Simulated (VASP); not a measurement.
# Single-point calculation at one volume of an equation of state, with input and output: AgCl

System: AgCl (Fm-3m, 2 atoms in the cell).
Method: Kohn-Sham DFT of a periodic cell, PBEsol, VASP PAW PBE potentials, recommended, no spin polarisation (VASP 6.6.1).

The structure derives from an entry of the Crystallography Open Database. Its volume is 0.97 times that of the source entry. It belongs to a series of runs on one base structure; here: grid = ENCUT=400 k=2x2x2 ISMEAR=0 SIGMA=0.05 PREC=Accurate EDIFF=1e-06 LREAL=False ADDGRID=False LASPH=True; volume scaled by 0.97.

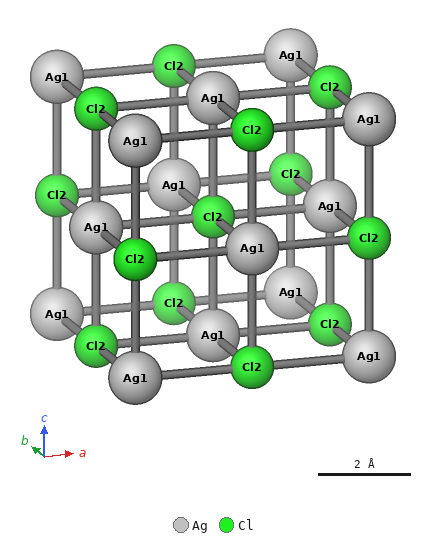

The structure (ball-and-stick view of the cell 4 times as large as that of the calculation, set on its symmetry axes, seen slightly off an axis; atoms are numbered from 1 in the order of the input). Near neighbours in the crystal (not all of them lie inside the picture): Ag has 6 Cl at 2.71 Å; Cl has 6 Ag at 2.71 Å.

INCAR:
```
  ADDGRID = False
  ALGO = Normal
  EDIFF = 1E-6
  ENCUT = 400
  GGA = PS
  ISIF = 2
  ISMEAR = 0
  LASPH = True
  LCHARG = False
  LREAL = False
  LWAVE = False
  NELM = 100
  PREC = Accurate
  SIGMA = 0.05
```

KPOINTS:
```
k-points
0
Gamma
  2 2 2
```

POSCAR:
```
AgCl
1.0
    0.0000000000      2.7073718484      2.7073718484
    2.7073718484      0.0000000000      2.7073718484
    2.7073718484      2.7073718484      0.0000000000
Ag Cl
1 1
Direct
    0.0000000000      0.0000000000      0.0000000000
    0.5000000000      0.5000000000      0.5000000000
```

Launched with:
```bash
cat potpaw_PBE.64/Ag/POTCAR potpaw_PBE.64/Cl/POTCAR > POTCAR
mpirun -np 1 vasp_std > vasp.out
```

OSZICAR:
```
N       E                     dE             d eps       ncg     rms          rms(c)
DAV:   1     0.838598576283E+02    0.83860E+02   -0.79108E+03    86   0.101E+03
DAV:   2    -0.237903470055E+01   -0.86239E+02   -0.78618E+02   103   0.227E+02
DAV:   3    -0.541330246580E+01   -0.30343E+01   -0.30277E+01    88   0.449E+01
DAV:   4    -0.543422459745E+01   -0.20922E-01   -0.20921E-01    98   0.437E+00
DAV:   5    -0.543450438833E+01   -0.27979E-03   -0.27979E-03    88   0.481E-01    0.653E+00
DAV:   6    -0.519051145917E+01    0.24399E+00   -0.44040E-01    88   0.760E+00    0.469E+00
DAV:   7    -0.517304411242E+01    0.17467E-01   -0.96916E-02    78   0.250E+00    0.227E+00
DAV:   8    -0.517212468955E+01    0.91942E-03   -0.67455E-03    78   0.937E-01    0.245E-01
DAV:   9    -0.517215596289E+01   -0.31273E-04   -0.45105E-04    93   0.246E-01    0.481E-02
DAV:  10    -0.517220745122E+01   -0.51488E-04   -0.55218E-05    86   0.733E-02    0.353E-02
DAV:  11    -0.517221242684E+01   -0.49756E-05   -0.70816E-06    78   0.216E-02    0.600E-03
DAV:  12    -0.517221250942E+01   -0.82577E-07   -0.83519E-07    49   0.710E-03
   1 F= -.51722125E+01 E0= -.51722125E+01  d E =-.138881E-11
```

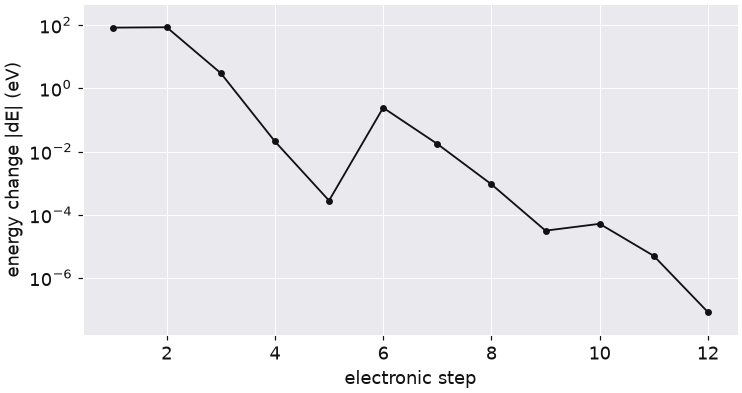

Convergence of the self-consistent field: energy change |dE| against the electronic step. It takes 12 electronic steps. The density is held fixed in the first few steps, and dE rises again when its update begins.

Parts of OUTCAR:
```
EDIFF = 1E-6
   ENCUT = 400
   GGA = PS
   ISIF = 2
   ISMEAR = 0
   LASPH = True
   LREAL = False
   NELM = 100
   PREC = Accurate

 Found      3 irreducible k-points:

 Following reciprocal coordinates:
            Coordinates               Weight
  0.000000  0.000000  0.000000      1.000000
  0.500000  0.000000  0.000000      4.000000
  0.500000  0.500000  0.000000      3.000000
   k-points           NKPTS =      3   k-points in BZ     NKDIM =      3   number of bands    NBANDS=     13
   number of dos      NEDOS =    301   number of ions     NIONS =      2
   total plane-waves  NPLWV =  21952
   dimension x,y,z NGX =    28 NGY =   28 NGZ =   28
   dimension x,y,z NGXF=    56 NGYF=   56 NGZF=   56
   ions per type =               1   1
   NGX,Y,Z   is equivalent  to a cutoff of  12.16, 12.16, 12.16 a.u.
   NGXF,Y,Z  is equivalent  to a cutoff of  24.32, 24.32, 24.32 a.u.
 SYSTEM =  unknown system
   PREC   = accura    normal or accurate (medium, high low for compatibility)
   ISTART =      0    job   : 0-new  1-cont  2-samecut
   ICHARG =      2    charge: 1-file 2-atom 10-const
   ISPIN  =      1    spin polarized calculation?
   LNONCOLLINEAR =      F non collinear calculations
   LSORBIT =      F    spin-orbit coupling
   LASPH  =      T    aspherical Exc in radial PAW
   ENCUT  =  400.0 eV  29.40 Ry    5.42 a.u.   6.24  6.24  6.24*2*pi/ulx,y,z
   NELM   =    100;   NELMIN=  2; NELMDL= -5     # of ELM steps
   EDIFF  = 0.1E-05   stopping-criterion for ELM
   LREAL  =      F    real-space projection
   EDIFFG = 0.1E-04   stopping-criterion for IOM
   NSW    =      0    number of steps for IOM
   IBRION =     -1    ionic relax: 0-MD 1-quasi-New 2-CG
   NFREE  =      0    steps in history (QN), initial steepest desc. (CG)
   ISIF   =      2    stress and relaxation
   ISYM   =      2    0-nonsym 1-usesym 2-fastsym
   POTIM  = 0.5000    time-step for ionic-motion
   TEBEG  =    0.0;   TEEND  =   0.0 temperature during run
   PSTRESS=    0.0 pullay stress
   NELECT =      18.0000    total number of electrons
   NUPDOWN=      -1.0000    fix difference up-down
   EMIN   =  10.00;   EMAX   =-10.00  energy-range for DOS
   EFERMI =   0.00;   METHOD = LEGACY
   ISMEAR =     0;   SIGMA  =   0.05  broadening in eV -4-tet -1-fermi 0-gaus
   EFERMI_NEDOS =   21; number of points for ismear=-14 and -15
   IALGO  =     38    algorithm
   IMIX   =      4    mixing-type and parameters
     AMIX     =   0.40;   BMIX     =  1.00
     AMIX_MAG =   1.60;   BMIX_MAG =  1.00
  volume/ion in A,a.u.               =      19.84       133.92
  Fermi-wavevector in a.u.,A,eV,Ry     =   1.257789  2.376876 21.524865  1.582033
  Thomas-Fermi vector in A             =   2.391431
   LORBIT       =      0    0 simple, 1 ext, 2 COOP (PROOUT), +10 PAW based schemes
   GGA     = PS    functional components
   LHFCALC =     F    Hartree Fock is set to
   AEXX    =    0.0000 exact exchange contribution
   IVDW    =     0    specifies the selected vdW correction
   LEPSILON=     F    determine dielectric tensor
   LRPA    =     F    only Hartree local field effects (RPA)
 non-spin polarized calculation
 Gauss-broadening in eV      SIGMA  =   0.05
  energy-cutoff  :      400.00
  volume of cell :       39.69
 maximum number of plane-waves:       725
 NGX is ok and might be reduce to    28
   NGX = 13   NGY = 13   NGZ = 13

 number of electron      18.0000007 magnetization

 Free energy of the ion-electron system (eV)
  ---------------------------------------------------
  ext. energy  EPLUGINS =         0.00000000
  ---------------------------------------------------
  free energy    TOTEN  =        -5.17221251 eV

  energy without entropy =       -5.17221251  energy(sigma->0) =       -5.17221251

 E-fermi :   5.1376     XC(G=0): -10.5191     alpha+bet :-10.5261

 val. band max:        4.8939924276   @ k =   0.5000   0.0000   0.0000
 cond. band min:       5.4957483661   @ k =   0.0000   0.0000   0.0000
 fundamental gap:      0.6017559386
 Fermi energy:         5.1375825390

 k-point     1 :       0.0000    0.0000    0.0000
  band No.  band energies     occupation
      1     -10.6315      2.00000
      2       1.9200      2.00000
      3       1.9200      2.00000
      4       1.9200      2.00000
      5       1.9874      2.00000
      6       1.9874      2.00000
      7       2.3592      2.00000
      8       2.3592      2.00000
      9       2.3592      2.00000
     10       5.4957      0.00000
     11      15.5038      0.00000
     12      15.5038      0.00000
     13      15.5038      0.00000

 k-point     2 :       0.5000    0.0000    0.0000
  band No.  band energies     occupation
      1     -10.0432      2.00000
      2      -1.1044      2.00000
      3       0.1561      2.00000
      4       0.1561      2.00000
      5       2.3752      2.00000
      6       2.3752      2.00000
      7       2.7578      2.00000
      8       4.8940      2.00000
      9       4.8940      2.00000
     10       8.5755      0.00000
     11      11.6979      0.00000
     12      12.1246      0.00000
     13      12.1246      0.00000

 k-point     3 :       0.5000    0.5000    0.0000
  band No.  band energies     occupation
      1     -10.0339      2.00000
      2      -0.0462      2.00000
      3       1.4715      2.00000
      4       1.4715      2.00000
      5       1.5093      2.00000
      6       2.2175      2.00000
      7       2.5172      2.00000
      8       2.5172      2.00000
      9       2.6918      2.00000
     10       6.8118      0.00000
     11      12.5154      0.00000
     12      13.5667      0.00000
     13      16.5039      0.00000

------------------------ aborting loop because EDIFF is reached ----------------------------------------

  FORCE on cell =-STRESS in cart. coord.  units (eV):
  Direction    XX          YY          ZZ          XY          YZ          ZX
  --------------------------------------------------------------------------------------
  -------------------------------------------------------------------------------------
  Total        2.0409214      2.0409214      2.0409214      0.0000000     -0.0000000      0.0000000
  in kB       82.3878437     82.3878437     82.3878437      0.0000000     -0.0000000      0.0000000
  external PRESSURE =      82.3878437 kB  Pullay stress =       0.0000000 kB

 VOLUME and BASIS-vectors are now :
 -----------------------------------------------------------------------------
  energy-cutoff  :      400.00
  volume of cell :       39.69
      direct lattice vectors                 reciprocal lattice vectors
     0.000000000  2.707371848  2.707371848    -0.184680948  0.184680948  0.184680948
     2.707371848  0.000000000  2.707371848     0.184680948 -0.184680948  0.184680948
     2.707371848  2.707371848  0.000000000     0.184680948  0.184680948 -0.184680948

 POSITION                                       TOTAL-FORCE (eV/Angst)
 -----------------------------------------------------------------------------------
      0.00000      0.00000      0.00000        -0.000000     -0.000000     -0.000000
      2.70737      2.70737      2.70737         0.000000      0.000000      0.000000
 -----------------------------------------------------------------------------------
    total drift:                                0.000000      0.000000      0.000000

  FREE ENERGIE OF THE ION-ELECTRON SYSTEM (eV)
  ---------------------------------------------------
  free  energy   TOTEN  =        -5.1722125094 eV

  energy  without entropy=       -5.1722125094  energy(sigma->0) =       -5.17221251
```

CONTCAR:
```
AgCl
   1.00000000000000
     0.0000000000000000    2.7073718483999998    2.7073718483999998
     2.7073718483999998    0.0000000000000000    2.7073718483999998
     2.7073718483999998    2.7073718483999998    0.0000000000000000
  Ag              Cl
     1     1
Direct
     0.0000000000000000    0.0000000000000000    0.0000000000000000
     0.5000000000000000    0.5000000000000000    0.5000000000000000

  0.00000000E+00  0.00000000E+00  0.00000000E+00
  0.00000000E+00  0.00000000E+00  0.00000000E+00
```

Results in brief:

```json
{"quantity": "outcome", "value": "converged"}
{"quantity": "space group (tolerance 0.01 Å)", "value": "Fm-3m (225)"}
{"quantity": "electrons treated", "value": "18"}
{"quantity": "free energy", "value": "−5.1722 eV"}
{"quantity": "Fermi energy", "value": "5.138 eV"}
{"quantity": "gap on the k-point mesh", "value": "0.60 eV"}
{"quantity": "pressure", "value": "8.24 GPa"}
{"quantity": "largest force (length of the vector)", "value": "under 0.001 eV/Å"}
{"quantity": "hardware", "value": "1 thread of Intel Xeon (Granite Rapids), 96 GiB of memory available, shared host"}
{"quantity": "wall time", "value": "2.2 s"}
{"quantity": "peak memory", "value": "0.15 GiB"}
```

Settings chosen away from the usual ones: grid = ENCUT=400 k=2x2x2 ISMEAR=0 SIGMA=0.05 PREC=Accurate EDIFF=1e-06 LREAL=False ADDGRID=False LASPH=True; volume scaled by 0.97. The settings depart from the standard set-up of this series, which can bear on the numbers.
